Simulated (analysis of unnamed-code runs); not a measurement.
# Gap states of V_Cl–H in a monolayer of RhCl₃

A Cl vacancy with one hydrogen atom (V_Cl–H) in a single layer of RhCl₃, cut from the C2/m crystal, in a cell of 32 atoms before the defect (PBE). None of the levels drawn is filled.

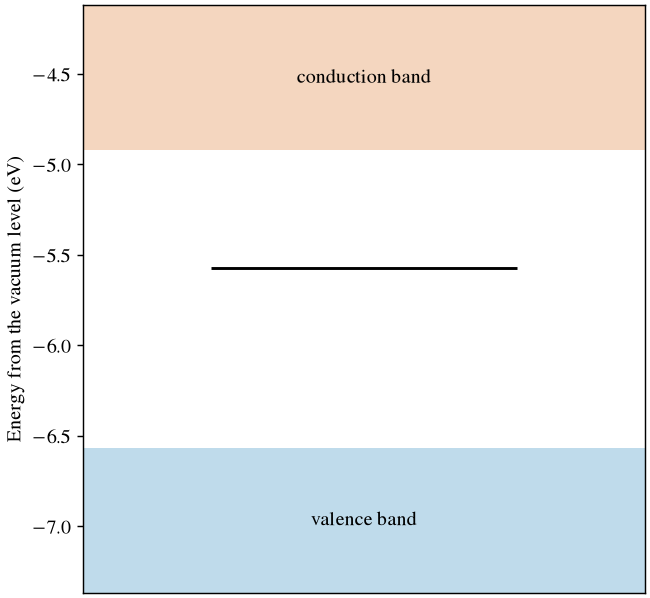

The host's gap runs from 6.57 to 4.92 eV below the vacuum, so it is 1.65 eV wide. PBE makes the gap too small as a rule. More than 0.15 eV from its edges the defect has no filled level, and one empty one, 0.99 eV above the valence edge. The neutral defect costs 1.66 eV under Cl-rich and 0.75 eV under Rh-rich conditions, with H taken from the pure element. Two more levels (two empty) lie closer to the band edges and are left out, since in such a cell they can't be told from the host's. The layer was cut from the bulk crystal; whether it can stand alone isn't tested. These are one-particle levels of the neutral defect at the zone centre; they show where charge could go, not at which Fermi level the charge changes.

Unless a measurement is named, the values are calculated.

Wall times in the study that this comes from, which may hold more runs than are used here (cutoff 420 eV), all on 4 threads of Intel Xeon 6975P-C (Granite Rapids), shared host:

| run | level | formula | atoms | charge | k-mesh | wall time |
| --- | --- | --- | --- | --- | --- | --- |
| cell relaxation | PBE | RhCl3 | 8 | 0 | 7×7×1 | 32 s |
| SCF | PBE | RhCl3 | 32 | 0 | 1×1×1 | 3.8 s |
| relaxation of atoms | PBE | RhCl3 | 32 | 0 | 1×1×1 | 13 s |
| SCF and bands | PBE | RhCl3 | 8 | 0 | 2×2×1 | 14 s |
| relaxation of atoms | PBE | HRh8Cl23 | 32 | 0 | 1×1×1 | 30 s |
| relaxation of atoms | PBE, spin-polarised | HRh8Cl23 | 32 | 0 | 1×1×1 | 90 s |
| relaxation of atoms | PBE, spin-polarised | HRh8Cl23 | 32 | +1 | 1×1×1 | 2.5 min |
| SCF and DOS | PBE | HRh8Cl23 | 32 | 0 | 1×1×1 | 16 s |
| SCF | PBE, spin-polarised | HRh8Cl23 | 32 | 0 | 1×1×1 | 42 s |
| SCF | PBE, spin-polarised | HRh8Cl23 | 32 | +1 | 1×1×1 | 57 s |
